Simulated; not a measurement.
# Band gap of CdIn2S4 (Cadmoindite) from density functionals to GW, part 2 of 2

Aim: the gap of CdIn2S4 (Cadmoindite) at several levels of theory on one structure, with the time that each takes.

Density functionals, hybrids and G0W0, plane waves, PAW. Known limits of the many-body steps: finite bands, screening cutoff and k mesh; no spin-orbit coupling in G0W0; d shells not analysed; screening cutoff under 40 eV in some runs.

So far. Step 8 (G0W0@HSE06, 2×2×2 mesh, 1059 empty bands, screening to …): Over all 3 irreducible mesh points the G0W0 gap is 2.824 eV, from k = (0.000, 0.000, -0.500) to k = Γ. The HSE06 gap of this run on the mesh is 2.547 eV. The two states that bound the G0W0 gap lie that far apart at the start, so the correction of the gap is 2.824 − 2.547 = +0.277 eV. G0W0@HSE06 against G0W0@LDA with 1129 bands: 2.824 − 2.127 = +0.697 eV, with the same mesh, files and cutoffs, and both edges at the same k points.

In doubt: masses and optical values from hybrid runs of this build are listed as unsure (steps 8, 9), which bears on the screening that GW takes from such a start.

### 10. Gap and time by level

Each gap is the least one over the points named; times are wall times on shared hosts, not benchmarks. A G0W0 time includes the run's own self-consistent start. Runs with listed points see these and the mesh alone, so an edge that moves elsewhere is missed. Rows marked * are further runs, not shown as steps, whose inputs differ from the G0W0 step on the same start in the columns given; solver thresholds can differ too.

```
     level   mesh       files, cutoff  bands summed, screening                         points  gap (eV)             valence top  conduction bottom  least direct gap (eV)   time
       LDA  4×4×4  soft_2 PAW, 420 eV                        -                  mesh and path     1.140   (0.300, 0.300, 0.600)                  Γ                  1.242   11 s
   LDA+SOC  4×4×4  soft_2 PAW, 420 eV                        -         mesh and listed points     1.142   (0.300, 0.300, 0.600)                  Γ                  1.231  9.1 s
    r2SCAN  4×4×4  soft_2 PAW, 500 eV                        -         mesh and listed points     2.013   (0.300, 0.300, 0.600)                  Γ                  2.121   11 s
     HSE06  2×2×2  soft_2 PAW, 420 eV                        -         mesh and listed points     2.482   (0.300, 0.300, 0.600)                  Γ                  2.595   35 s
      PBE0  2×2×2  soft_2 PAW, 420 eV                        -         mesh and listed points     3.165   (0.300, 0.300, 0.600)                  Γ                  3.292   32 s
 G0W0@LDA*  2×2×2  soft_2 PAW, 420 eV               244, 39 eV  all 3 irreducible mesh points     2.142  (0.000, 0.000, -0.500)                  Γ                  2.204   11 s
 G0W0@LDA*  2×2×2  soft_2 PAW, 420 eV               562, 78 eV  all 3 irreducible mesh points     2.108  (0.000, 0.000, -0.500)                  Γ                  2.170   13 s
  G0W0@LDA  2×2×2  soft_2 PAW, 420 eV             1129, 130 eV  all 3 irreducible mesh points     2.127  (0.000, 0.000, -0.500)                  Γ                  2.187   35 s
G0W0@HSE06  2×2×2  soft_2 PAW, 420 eV             1129, 130 eV  all 3 irreducible mesh points     2.824  (0.000, 0.000, -0.500)                  Γ                  2.888   87 s
 G0W0@PBE0  2×2×2  soft_2 PAW, 420 eV             1129, 130 eV  all 3 irreducible mesh points     3.023  (0.000, 0.000, -0.500)                  Γ                  3.089   91 s
```

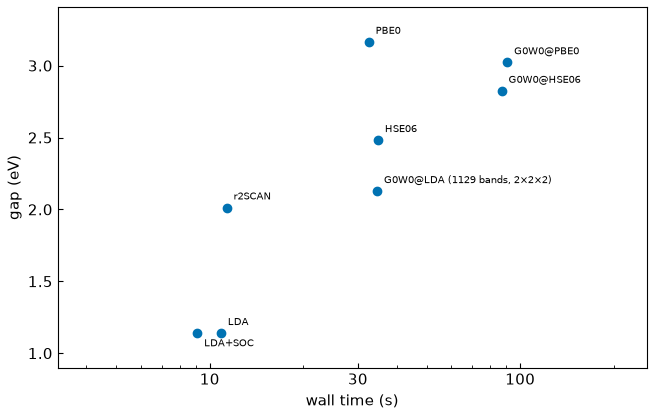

Gap against wall time for the runs shown as steps.

Computed less measured, in eV, for the reports listed at the start; nothing is added to the computed values:

```
                                           row  computed (eV)  2.35 eV (2007)  2.3 eV (2024)
                                      LDA, gap          1.140          −1.210         −1.160
                                  LDA+SOC, gap          1.142          −1.208         −1.158
                                   r2SCAN, gap          2.013          −0.337         −0.287
                                    HSE06, gap          2.482          +0.132         +0.182
                                     PBE0, gap          3.165          +0.815         +0.865
             G0W0@LDA (1129 bands, 2×2×2), gap          2.127          −0.223         −0.173
                               G0W0@HSE06, gap          2.824          +0.474         +0.524
                                G0W0@PBE0, gap          3.023          +0.673         +0.723
G0W0@LDA (1129 bands, 2×2×2), least direct gap          2.187          −0.163         −0.113
                  G0W0@HSE06, least direct gap          2.888          +0.538         +0.588
                   G0W0@PBE0, least direct gap          3.089          +0.739         +0.789
```

### 11. Outcome

| Property | Result |
| --- | --- |
| LDA, over mesh and path | 1.140 eV |
| LDA+SOC, over mesh and listed points | 1.142 eV |
| r2SCAN, over mesh and listed points | 2.013 eV |
| HSE06, over mesh and listed points | 2.482 eV |
| PBE0, over mesh and listed points | 3.165 eV |
| G0W0@LDA (1129 bands, 2×2×2), over all 3 irreducible mesh points | 2.127 eV |
| G0W0@HSE06, over all 3 irreducible mesh points | 2.824 eV |
| G0W0@PBE0, over all 3 irreducible mesh points | 3.023 eV |
| known limits | finite bands, screening cutoff and k mesh; no spin-orbit coupling in G0W0; d shells not analysed; screening cutoff under 40 eV in some runs |

What this shows: The rows run from 1.140 eV (LDA) to 3.165 eV (PBE0). They differ in mesh, plane-wave cutoff, bands and screening cutoff of G0W0 and the points over which the gap was sought as well as in level, so only pairs that share these are like for like. LDA+SOC against LDA: 1.142 − 1.140 = +0.002 eV, with the same mesh, set of files (read in its fully relativistic form for the spin-orbit run) and cutoff, and both edges at the same k points. The spin-orbit run sees mesh and listed points alone, so its gap is an upper bound: the coupling can move an edge off these points, and the change over the zone, its sign included where it is small, is not known. PBE0 against HSE06: 3.165 − 2.482 = +0.683 eV, with the same mesh, files and cutoff, and both edges at the same k points. G0W0@HSE06 against G0W0@LDA with 1129 bands: 2.824 − 2.127 = +0.697 eV, with the same mesh, files and cutoffs, and both edges at the same k points. G0W0@PBE0 against G0W0@HSE06 with 1129 bands: 3.023 − 2.824 = +0.199 eV, with the same mesh, files and cutoffs, and both edges at the same k points. G0W0@LDA (1129 bands, 2×2×2) moves the gap of its own start on the mesh by 2.127 − 1.173 = +0.954 eV, between the same two levels. Over mesh and path, LDA puts the valence top at k = (0.300, 0.300, 0.600), where no G0W0 correction was computed. The G0W0 gap over the whole zone is therefore not known from this run; at its settings it can only be equal to or under the 2.127 eV found, and no correction is carried over from another point. For the start itself the gap is 1.140 eV over mesh and path and 1.173 eV on the mesh of the G0W0 run, in runs that differ in mesh (4×4×4 and 2×2×2). G0W0@HSE06 moves the gap of its own start on the mesh by 2.824 − 2.547 = +0.277 eV, between the same two levels. Over mesh and listed points, HSE06 puts the valence top at k = (0.300, 0.300, 0.600), where no G0W0 correction was computed. The G0W0 gap over the whole zone is therefore not known from this run; at its settings it can only be equal to or under the 2.824 eV found, and no correction is carried over from another point. For the start itself the gap is 2.482 eV over mesh and listed points and 2.547 eV on the mesh of the G0W0 run. G0W0@PBE0 moves the gap of its own start on the mesh by 3.023 − 3.237 = −0.214 eV, between the same two levels. Over mesh and listed points, PBE0 puts the valence top at k = (0.300, 0.300, 0.600), where no G0W0 correction was computed. The G0W0 gap over the whole zone is therefore not known from this run; at its settings it can only be equal to or under the 3.023 eV found, and no correction is carried over from another point. For the start itself the gap is 3.165 eV over mesh and listed points and 3.237 eV on the mesh of the G0W0 run. What spin-orbit coupling does to the G0W0 levels was not computed, so no sum with the G0W0 gap is formed. Against experiment, G0W0@LDA (1129 bands, 2×2×2) at 2.127 eV lies −0.223 eV from 2.35 eV (2007) and −0.173 eV from 2.3 eV (2024). The differences hold parts that these runs do not separate: finite bands, cutoffs and mesh, points of the zone that were not corrected, the start of G0W0, spin-orbit coupling missing from it, static nuclei, no electron-hole attraction, and what each experiment reads as the gap. How much each gives is not known from the steps shown. For G0W0@LDA: from 244 bands and 39 eV to 1129 bands and 130 eV the gap moves by 2.127 − 2.142 = −0.015 eV (rung by rung 2.142, 2.108, 2.127 eV); bands and screening cutoff rise together, so their parts are not told apart. The gap turns back along the series (2.142, 2.108, 2.127 eV), so no line is drawn and the limit is not known. The other G0W0 rows are shown at one basis each (1129 bands), so their distance from the limit is not known here. For G0W0@PBE0: the program's warnings for this run: coarse exchange mesh. The G0W0 runs are scalar-relativistic. One-shot GW is known to converge slowly in bands for compounds with shallow d shells. The cell holds Cd and In; the filling of the d shell and its place against the gap were not analysed here. No pair of G0W0 runs that differ in the mesh alone is shown (2×2×2 is a supercell whose nearest images lie 15 Å apart), so the error from the mesh is not known here. G0W0@LDA runs of this series with other atomic data on the same mesh, not shown as steps, give 2.127 eV (hard PAW, 710 eV, 1655 bands, screening to 169 eV); where bands and cutoffs differ too, the part of the files is not isolated. A screening cutoff under 40 eV is crude: G0W0@LDA with 244 bands at 39 eV.

Wall times in the study that this comes from, which may hold more runs than are used here (CdIn2S4, 14 atoms), all on 1 × NVIDIA H100 80GB HBM3 (shared by up to 6 runs) with 3 threads of AMD EPYC 7R13 (Zen 3), shared host:

| run | level | k-mesh | cutoff | empty bands | screening cutoff | frequencies | runs | wall time |
| --- | --- | --- | --- | --- | --- | --- | --- | --- |
| SCF and bands | LDA | 4×4×4 | 420 eV | – | – | – | 1 | 11 s |
| G0W0 | LDA | 2×2×2 | 420 eV to 710 eV | 174 to 1569 | 39 eV to 169 eV | contour deformation; plasmon pole | 6 | 11 to 35 s each |
| SCF and bands | HSE06 | 2×2×2 | 420 eV | – | – | – | 1 | 35 s |
| SCF and bands | r2SCAN | 4×4×4 | 500 eV | – | – | – | 1 | 11 s |
| SCF and bands | LDA, spin-orbit | 4×4×4 | 420 eV | – | – | – | 1 | 9.1 s |
| G0W0 | HSE06 | 2×2×2 | 420 eV | 1059 | 130 eV | contour deformation | 1 | 87 s |
| SCF and optical response | LDA | 4×4×4 | 420 eV | – | – | – | 1 | 40 s |
| dielectric response | LDA | 4×4×4 | 420 eV | – | – | – | 1 | 71 s |
| G0W0 (altered settings) | LDA | 2×2×2 | 1387.8 eV | 332 | 100 eV | contour deformation | 1 | 22 s |
| SCF and bands | PBE0 | 2×2×2 | 420 eV | – | – | – | 1 | 32 s |
| G0W0 | PBE0 | 2×2×2 | 420 eV | 1059 | 130 eV | contour deformation | 1 | 91 s |

[Paths, hosts, dates, memory and timing lines, banners, echoed tables and standing remarks are left out of the program output.]

[Logs are printed without paths, hosts, clocks, repeated set-up lines and the standing remarks that a program may print on its own settings, such as how far it seeks lower states.]

[Runs of the session that timed out or met a known fault of the program may be left out.]

[Cells called generated may have been cut or substituted from an entry of the Crystallography Open Database or the Materials Project.]

[Hosts, paths, dates, database ids (printed as entryN), source tags and the programs' standing remarks are cut or masked in the printed files.]

[Where an RPA ε∞ is given, it is that of the G0W0 mesh and is not shown converged in it. Names of k-points follow the symmetry that the program found, which can be lower than the space group named. Band edges on a path are those of the sampled points; other points can move an edge, and change direct to indirect where valleys lie close.]

[Hybrid gaps are those of their k-mesh and are not shown converged in it.]
